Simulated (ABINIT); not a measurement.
# Optical-spectrum calculation, with input and output: YCoC₂ (part 1 of 2)

The run: optical-spectrum calculation of YCoC₂ (4 atoms in the cell). Method and program: Kohn-Sham DFT of a periodic cell, PBEsol, PseudoDojo NC SR PBEsol v0.4 stringent, spin-polarised (ABINIT 10.8.3).

The structure derives from a Materials Project entry.

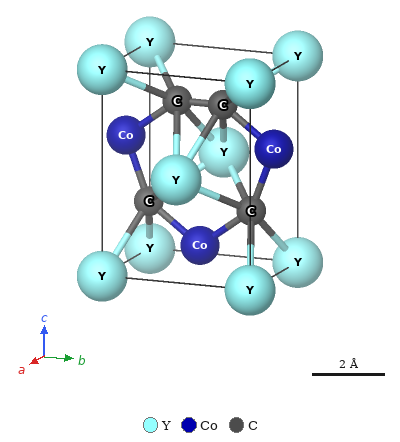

Fig. 1: The input geometry (ball-and-stick view of the cell 2 times as large as that of the calculation, set on its symmetry axes, seen slightly off an axis). An atom can appear more than once, as a periodic image. Near neighbours in the periodic cell (some may lie outside the picture): Y has 8 C at 2.63 to 2.65 Å; Co has 4 C at 1.92 to 1.97 Å; C has 1 C at 1.38 Å, 2 Co at 1.92 to 1.97 Å and 4 Y at 2.63 to 2.65 Å.

### The input
```
# Datasets
ndtset 3

# Pseudopotentials
pp_dirpath "./"
pseudos "Y.upf, Co.upf, C.upf"

# Structure
acell 6.755312637 7.0465550925 7.0465550925
rprim
     1.0000000000     0.0000000000     0.0000000000
     0.0000000000     0.6004091128     0.7996930019
     0.0000000000    -0.6004091128     0.7996930019
ntypat 3
znucl 39 27 6
natom 4
typat 1 2 3 3
chkprim 0
chksymtnons 0
tolsym 1.0e-6
xred
            0.0   0.9977037200   0.9977037200
            1/2   0.6134942600   0.6134942600
            1/2   0.1506483700   0.4581526500
            1/2   0.4581526500   0.1506483700

# Plane-wave basis
ecut 48.0

# k points
ngkpt 4 4 4
nshiftk 1
shiftk 0.0 0.0 0.0
istwfk *1

# Exchange and correlation
ixc -116133

# Bands and occupations
occopt 3
tsmear 0.00183747

# Spin
nsppol 2
spinat
     0.0000000000     0.0000000000     0.0000000000
     0.0000000000     0.0000000000     2.0000000000
     0.0000000000     0.0000000000     0.0000000000
     0.0000000000     0.0000000000     0.0000000000

# SCF cycle
nstep 80
diemac 5.0
npulayit 2

# Output
iomode 3
prteig 0
prtebands 0

# Dataset 1: ground state
nband1 23
tolvrs1 1.0e-12
prtden1 1
prtwf1 0
kptopt1 1

# Dataset 2: empty bands at fixed density
iscf2 -3
getden2 1
nband2 34
nbdbuf2 4
tolwfr2 1.0e-12
nstep2 120
prtden2 0
kptopt2 1

# Dataset 3: wave functions and velocity matrix elements in the full zone
optdriver3 8
wfk_task3 "wfk_optics_fullbz"
getwfk3 2
nband3 30
kptopt3 1
prtevk3 1
inclvkb3 2
```

### File optic.abi
```
&FILES
 ddkfile_1 = 'runo_DS3_1_EVK.nc',
 ddkfile_2 = 'runo_DS3_2_EVK.nc',
 ddkfile_3 = 'runo_DS3_3_EVK.nc',
 wfkfile = 'runo_DS3_WFK.nc'
/
&PARAMETERS
 broadening = 0.001837,
 domega = 0.002,
 maxomega = 0.8,
 scissor = 0.000000,
 tolerance = 0.002
/
&COMPUTATIONS
 num_lin_comp = 3,
 lin_comp = 11,22,33,
 num_nonlin_comp = 0
/
```

Run on 4 threads of Arm Neoverse V2, 112 GiB of memory available, shared host.

Launch command:
```bash
mpirun --bind-to none -np 4 abinit run.abi > log 2>&1
optic optic.abi > optic.log 2>&1
```

### The program's output
```
.Version 10.8.3 of ABINIT
 DATASET    1 : space group Am m 2 (# 38); Bravais oC (1-face-center ortho.)
================================================================================
 Values of the parameters that define the memory need for DATASET  1.
     intxc =       0    ionmov =       0      iscf =       7    lmnmax =       6
     lnmax =       6     mgfft =      45  mpssoang =       3    mqgrid =    3001
     natom =       4  nloc_mem =       1    nspden =       2   nspinor =       1
    nsppol =       2      nsym =       4    n1xccc =    2501    ntypat =       3
    occopt =       3   xclevel =       2
       mpw =        5144          nfft =       91125          nkpt =          21
================================================================================
================================================================================

 DATASET    2 : space group Am m 2 (# 38); Bravais oC (1-face-center ortho.)
================================================================================
 Values of the parameters that define the memory need for DATASET  2.
     intxc =       0    ionmov =       0      iscf =      -3    lmnmax =       6
     lnmax =       6     mgfft =      45  mpssoang =       3    mqgrid =    3001
     natom =       4  nloc_mem =       1    nspden =       2   nspinor =       1
    nsppol =       2      nsym =       4    n1xccc =    2501    ntypat =       3
    occopt =       3   xclevel =       2
       mpw =        5144          nfft =       91125          nkpt =          21
================================================================================
================================================================================

 DATASET    3 : space group Am m 2 (# 38); Bravais oC (1-face-center ortho.)
================================================================================
 Values of the parameters that define the memory need for DATASET  3.
     intxc =       0    ionmov =       0      iscf =       7    lmnmax =       6
     lnmax =       6     mgfft =      45  mpssoang =       3    mqgrid =    3001
     natom =       4  nloc_mem =       1    nspden =       2   nspinor =       1
    nsppol =       2      nsym =       4    n1xccc =    2501    ntypat =       3
    occopt =       3   xclevel =       2
       mpw =        5144          nfft =       91125          nkpt =          21
================================================================================
================================================================================

--------------------------------------------------------------------------------
------------- Echo of variables that govern the present computation ------------
--------------------------------------------------------------------------------
 -outvars: echo values of preprocessed input variables --------
            acell      6.7553126370E+00  7.0465550925E+00  7.0465550925E+00 Bohr
              amu      8.89058500E+01  5.89332000E+01  1.20110000E+01
          chkprim           0
      chksymtnons           0
           diemac      5.00000000E+00
             ecut      4.80000000E+01 Hartree
           getden1          0
           getden2          1
           getden3          0
           getwfk1          0
           getwfk2          0
           getwfk3          2
             iscf1          7
             iscf2         -3
             iscf3          7
              ixc     -116133
           jdtset        1    2    3
         kptrlatt        4    0    0      0    4    0      0    0    4
          kptrlen      2.70212505E+01
            natom           4
            nband1         23
            nband2         34
            nband3         30
           nbdbuf1          0
           nbdbuf2          4
           nbdbuf3          0
           ndtset           3
            ngfft          45      45      45
             nkpt          21
         npulayit           2
           nspden           2
           nsppol           2
            nstep1         80
            nstep2        120
            nstep3         80
             nsym           4
           ntypat           3
           occopt           3
        optdriver1          0
        optdriver2          0
        optdriver3          8
           prtden1          1
           prtden2          0
           prtden3          1
        prtebands           0
           prteig           0
           prtevk1          0
           prtevk2          0
           prtevk3          1
            prtwf1          0
            prtwf2          1
            prtwf3          1
            rprim      1.0000000000E+00  0.0000000000E+00  0.0000000000E+00
                       0.0000000000E+00  6.0040911280E-01  7.9969300190E-01
                       0.0000000000E+00 -6.0040911280E-01  7.9969300190E-01
          spgroup          38
           spinat      0.0000000000E+00  0.0000000000E+00  0.0000000000E+00
                       0.0000000000E+00  0.0000000000E+00  2.0000000000E+00
                       0.0000000000E+00  0.0000000000E+00  0.0000000000E+00
                       0.0000000000E+00  0.0000000000E+00  0.0000000000E+00
           tolsym      1.00000000E-06
           tolvrs1     1.00000000E-12
           tolvrs2     0.00000000E+00
           tolvrs3     0.00000000E+00
           tolwfr1     0.00000000E+00
           tolwfr2     1.00000000E-12
           tolwfr3     0.00000000E+00
           tsmear      1.83747000E-03 Hartree
            typat      1  2  3  3
         wfk_task1          0
         wfk_task2          0
         wfk_task3          7
           xangst      0.0000000000E+00  1.6309560759E-16  5.9502178592E+00
                       1.7873787488E+00  9.0382170537E-17  3.6588261918E+00
                       1.7873787488E+00 -6.8845637294E-01  1.8154180591E+00
                       1.7873787488E+00  6.8845637294E-01  1.8154180591E+00
            xcart      0.0000000000E+00  3.0820603068E-16  1.1244282143E+01
                       3.3776563185E+00  1.7079754898E-16  6.9141794447E+00
                       3.3776563185E+00 -1.3009939945E+00  3.4306429358E+00
                       3.3776563185E+00  1.3009939945E+00  3.4306429358E+00
             xred      0.0000000000E+00  9.9770372000E-01  9.9770372000E-01
                       5.0000000000E-01  6.1349426000E-01  6.1349426000E-01
                       5.0000000000E-01  1.5064837000E-01  4.5815265000E-01
                       5.0000000000E-01  4.5815265000E-01  1.5064837000E-01
            znucl       39.00000   27.00000    6.00000

================================================================================

 chkinp: Checking input parameters for consistency, jdtset=   1.

 chkinp: Checking input parameters for consistency, jdtset=   2.

 chkinp: Checking input parameters for consistency, jdtset=   3.

================================================================================
== DATASET  1 ==================================================================

--- !DatasetInfo
iteration_state: {dtset: 1, }
dimensions: {natom: 4, nkpt: 21, mband: 23, nsppol: 2, nspinor: 1, nspden: 2, mpw: 5144, }
cutoff_energies: {ecut:  48.0, pawecutdg:  -1.0, }
electrons: {nelect:   3.60000000E+01, charge:   0.00000000E+00, occopt:   3.00000000E+00, tsmear:   1.83747000E-03, }
meta: {optdriver: 0, ionmov: 0, optcell: 0, iscf: 7, paral_kgb: 0, }
...

 Real(R)+Recip(G) space primitive vectors, cartesian coordinates (Bohr,Bohr^-1):
 R(1)=  6.7553126  0.0000000  0.0000000  G(1)=  0.1480316  0.0000000  0.0000000
 R(2)=  0.0000000  4.2308159  5.6350808  G(2)=  0.0000000  0.1181805  0.0887299
 R(3)=  0.0000000 -4.2308159  5.6350808  G(3)=  0.0000000 -0.1181805  0.0887299
 Unit cell volume ucvol=  3.2210667E+02 bohr^3
 Angles (23,13,12)=  7.37984076E+01  9.00000000E+01  9.00000000E+01 degrees

 getcut: wavevector=  0.0000  0.0000  0.0000  ngfft=  45  45  45
         ecut(hartree)=     48.000   => boxcut(ratio)=   2.00216

--- Pseudopotential description ------------------------------------------------
- pspini: atom type   1  psp file is ./Y.upf
  39.00000  11.00000  180301                  znucl, zion, pspdat
12 -116133 2 -1 1746                          pspcod,pspxc,lmax,lloc,mmax
     nproj     2     2     2

- pspini: atom type   2  psp file is ./Co.upf
  27.00000  17.00000  180301                  znucl, zion, pspdat
12 -116133 2 -1 1388                          pspcod,pspxc,lmax,lloc,mmax
     nproj     2     2     2

- pspini: atom type   3  psp file is ./C.upf
   6.00000   4.00000  180301                  znucl, zion, pspdat
12 -116133 1 -1 1248                          pspcod,pspxc,lmax,lloc,mmax
     nproj     2     2     0

   1.64203887E+03                                ecore*ucvol(ha*bohr**3)
--------------------------------------------------------------------------------

================================================================================

--- !BeginCycle
iteration_state: {dtset: 1, }
solver: {iscf: 7, nstep: 80, nline: 4, wfoptalg: 0, }
tolerances: {tolvrs: 1.00E-12, }
...

     iter   Etot(hartree)      deltaE(h)  residm     vres2   difmagsph maxmagsph
 ETOT  1  -203.84911576711    -2.038E+02 2.036E-01 1.939E+04 5.435E-01 5.435E-01
 ETOT  2  -197.09505515604     6.754E+00 1.256E-01 1.206E+05 5.086E-01 3.494E-02
 ETOT  3  -204.24742749857    -7.152E+00 4.321E-02 2.777E+04 1.600E-02 5.093E-02
 ETOT  4  -204.55009382535    -3.027E-01 4.950E-02 2.480E+04 3.113E-03 5.405E-02
 ETOT  5  -206.23341020424    -1.683E+00 1.170E-02 3.048E+03 4.919E-02 1.032E-01
 ETOT  6  -206.64821877600    -4.148E-01 2.189E-02 1.125E+02 2.845E-02 1.317E-01
 ETOT  7  -206.65985207661    -1.163E-02 2.057E-03 6.745E+01 2.912E-02 1.026E-01
 ETOT  8  -206.66424644767    -4.394E-03 4.855E-03 4.718E+00 1.633E-02 8.624E-02
 ETOT  9  -206.66413351756     1.129E-04 7.008E-04 4.535E+00 1.746E-02 6.879E-02
 ETOT 10  -206.66454839831    -4.149E-04 1.470E-03 4.176E-02 4.990E-03 6.380E-02
[... 51 further cycles ...]
 ETOT 62  -206.66457229511     1.648E-12 1.011E-05 2.497E-11 5.195E-07 3.983E-06
 ETOT 63  -206.66457229511    -1.194E-12 1.294E-05 2.168E-11 1.362E-06 2.622E-06
 ETOT 64  -206.66457229511    -1.535E-12 8.384E-06 1.569E-10 6.959E-08 2.552E-06
 ETOT 65  -206.66457229510     5.201E-12 1.072E-05 1.475E-11 1.017E-06 1.536E-06
 ETOT 66  -206.66457229511    -4.121E-12 6.927E-06 5.381E-12 1.042E-07 1.640E-06
 ETOT 67  -206.66457229511     1.364E-12 8.858E-06 2.611E-12 3.545E-07 1.285E-06
 ETOT 68  -206.66457229511    -7.674E-13 5.710E-06 7.550E-12 2.898E-07 9.955E-07
 ETOT 69  -206.66457229510     3.666E-12 7.300E-06 2.438E-12 1.685E-07 8.270E-07
 ETOT 70  -206.66457229511    -4.178E-12 4.696E-06 1.337E-12 2.925E-07 5.346E-07
 ETOT 71  -206.66457229510     4.576E-12 6.004E-06 3.705E-13 6.956E-09 5.415E-07

 At SCF step   71       vres2   =  3.71E-13 < tolvrs=  1.00E-12 =>converged.

 Cartesian components of stress tensor (hartree/bohr^3)
  sigma(1 1)=  1.09086577E-04  sigma(3 2)=  0.00000000E+00
  sigma(2 2)=  1.01840592E-04  sigma(3 1)=  0.00000000E+00
  sigma(3 3)=  1.97201741E-04  sigma(2 1)=  0.00000000E+00

--- !ResultsGS
iteration_state: {dtset: 1, }
comment   : Summary of ground state results
lattice_vectors:
- [  6.7553126,   0.0000000,   0.0000000, ]
- [  0.0000000,   4.2308159,   5.6350808, ]
- [  0.0000000,  -4.2308159,   5.6350808, ]
lattice_lengths: [   6.75531,    7.04656,    7.04656, ]
lattice_angles: [ 73.798,  90.000,  90.000, ] # degrees, (23, 13, 12)
lattice_volume:   3.2210667E+02
convergence: {deltae:  4.576E-12, res2:  3.705E-13, residm:  6.004E-06, diffor: null, }
etotal    :  -2.06664572E+02
entropy   :   0.00000000E+00
fermie    :   3.69951924E-01
cartesian_stress_tensor: # hartree/bohr^3
- [  1.09086577E-04,   0.00000000E+00,   0.00000000E+00, ]
- [  0.00000000E+00,   1.01840592E-04,   0.00000000E+00, ]
- [  0.00000000E+00,   0.00000000E+00,   1.97201741E-04, ]
pressure_GPa:  -4.0025E+00
xred      :
- [  0.0000E+00,   9.9770E-01,   9.9770E-01,  Y]
- [  5.0000E-01,   6.1349E-01,   6.1349E-01, Co]
- [  5.0000E-01,   1.5065E-01,   4.5815E-01,  C]
- [  5.0000E-01,   4.5815E-01,   1.5065E-01,  C]
cartesian_forces: # hartree/bohr
- [ -0.00000000E+00,  -4.55202774E-20,   9.16764288E-04, ]
- [ -0.00000000E+00,  -1.69638157E-19,   3.75483327E-03, ]
- [ -0.00000000E+00,  -6.66914926E-03,  -2.33579878E-03, ]
- [ -0.00000000E+00,   6.66914926E-03,  -2.33579878E-03, ]
force_length_stats: {min:   9.16764288E-04, max:   7.06636454E-03, mean:   4.70108166E-03, }
...

 Integrated electronic and magnetization densities in atomic spheres:
 ------------------------------------------------------------------------------------------------------------
 Radius=ratsph(iatom), smearing ratsm=  0.0000. Diff(up-dn)=approximate z local magnetic moment.
    Atom    Radius    up_density   dn_density  Total(up+dn)  Diff(up-dn)
    1  Y   2.00000     3.745813     3.745813      7.491625    -0.000000
    2 Co   2.00000     7.714467     7.714467     15.428934     0.000001
    3  C   2.00000     2.134016     2.134016      4.268032    -0.000000
    4  C   2.00000     2.134016     2.134016      4.268032    -0.000000
 ------------------------------------------------------------------------------------------------------------
  Sum:                15.728312    15.728311     31.456623     0.000001
 Total magnetization (from the atomic spheres):                0.000001
 Total magnetization (exact up - dn):                          0.000000
```

The ABINIT run behind this (4 atoms in its input) took 4.7 min of wall time on 4 MPI ranks of Arm Neoverse V2. The machine was shared with other jobs.
